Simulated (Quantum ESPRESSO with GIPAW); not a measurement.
# Which form of Li2O? 7Li NMR of its polymorphs

All values are calculated: GIPAW with PBEsol, plane-wave PAW files from pslibrary 1.0.0 recipes, without spin-orbit coupling (Quantum ESPRESSO with GIPAW, a patched development version). To turn shieldings into shifts, lines fitted to measured solids are used. 7Li: δ = (87.45 − σ), zero at aqueous Li+, fitted to 8 measured values, from Li2CO3, Li2O, Li2S, Li2Si2O5, LiBr, LiCl, LiF and LiPF6, with a scatter of 0.96 ppm r.m.s., with σ taken with the shape term of a sphere. Kinds of site that fitted badly were split off after the misses were seen, so the scatter is that of the points kept. Spans are on the shift scale, from tensors without the shape term.

Some cells are computed entries of the Materials Project and may be hypothetical forms.

3 structures of Li2O from crystal databases, some of which may be hypothetical or stable only far from ambient conditions:

```csv
form,space group,atoms in the primitive cell,its edges (Å),geometry,Li sites
A,Fm-3m,3,"3.26, 3.26, 3.26",as given,LiO4 (2 atoms)
B,R-3m,3,"3.38, 3.38, 3.38",atoms relaxed,LiO4 (2 atoms)
C,Pnma,12,"5.04, 3.08, 5.82",atoms relaxed,LiO4 (4 atoms); LiO5 (4 atoms)
```

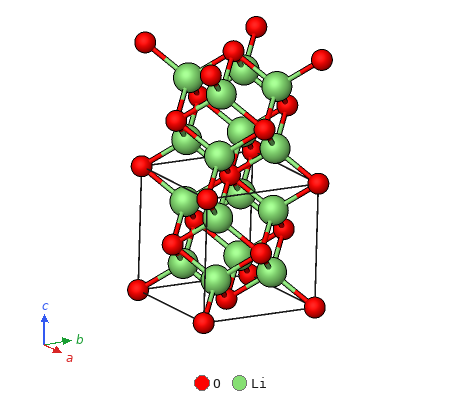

Form A (oxygen red, lithium green). 1×1×2 conventional cells are drawn. Some periodic images of atoms are drawn too.

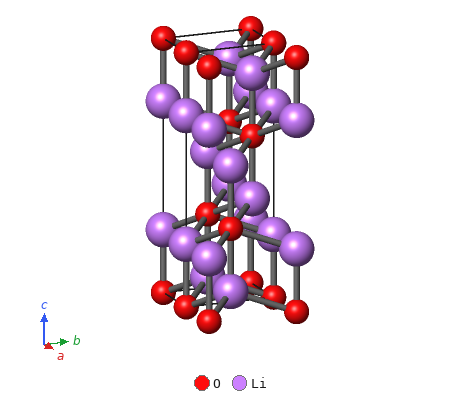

Form B (oxygen red, lithium purple). 2×1×1 conventional cells are drawn. Some periodic images of atoms are drawn too.

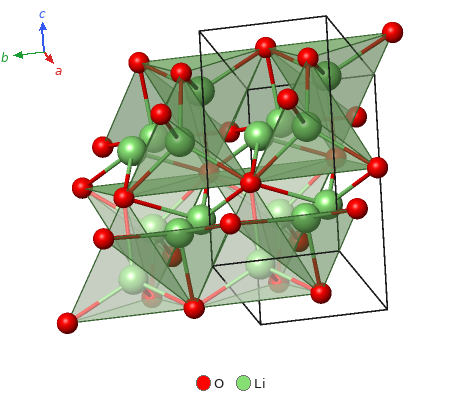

Form C (oxygen red, lithium green). 1×2×1 cells are drawn. Some periodic images of atoms are drawn too.

One of them gives these 7Li lines:

```
δ_iso (ppm)  relative area  span (ppm)
       4.01              1        0.00
```

**Question.** Which form is it?

Form A (Fm-3m). The calculated lines of all forms:

| form | δ_iso (ppm) | relative area | span (ppm) |
| --- | --- | --- | --- |
| A | 4.01 | 1 | 0.00 |
| B | 2.89 | 1 | 3.57 |
| C | 4.57 | 1 | 2.25 |
| C | 3.42 | 1 | 4.87 |

What tells it apart: from B, the span (0 against 4 ppm); from C, the span (0 against 4 ppm).

Measured cost of this study's runs, whether or not they are used above (PBEsol, Li2O, cutoff 55 Ry), on shared hosts:

| program | run | atoms | k-mesh | hardware | wall time |
| --- | --- | --- | --- | --- | --- |
| Quantum ESPRESSO's pw.x | SCF | 12 | 4×6×4 | 4 MPI ranks of Intel Xeon 6975P-C (Granite Rapids) | 43 s |
| Quantum ESPRESSO's gipaw.x | NMR shieldings | 12 | 4×6×4 | 4 MPI ranks of Intel Xeon 6975P-C (Granite Rapids) | 6.2 min |
| Quantum ESPRESSO's pw.x | SCF | 3 | 6×6×6 | 4 MPI ranks of Arm Neoverse V1 | 9.2 s |
| Quantum ESPRESSO's gipaw.x | NMR shieldings | 3 | 6×6×6 | 4 MPI ranks of Arm Neoverse V1 | 33 s |
| Quantum ESPRESSO's pw.x | SCF | 3 | 7×7×7 | 4 MPI ranks of Arm Neoverse V1 | 7.4 s |
| Quantum ESPRESSO's gipaw.x | NMR shieldings | 3 | 7×7×7 | 4 MPI ranks of Arm Neoverse V1 | 25 s |

Each time is that of one step. Some steps read the files of earlier runs, which need not all be listed here.

[Logs are printed without paths, hosts, clocks, repeated set-up lines and the standing remarks that a program may print on its own settings, such as how far it seeks lower states.]

[Hosts, paths, dates, database ids (printed as entryN), source tags and the programs' standing remarks are cut or masked in the printed files.]

[This study's Quantum ESPRESSO runs used a patched development version (8.0dev).]
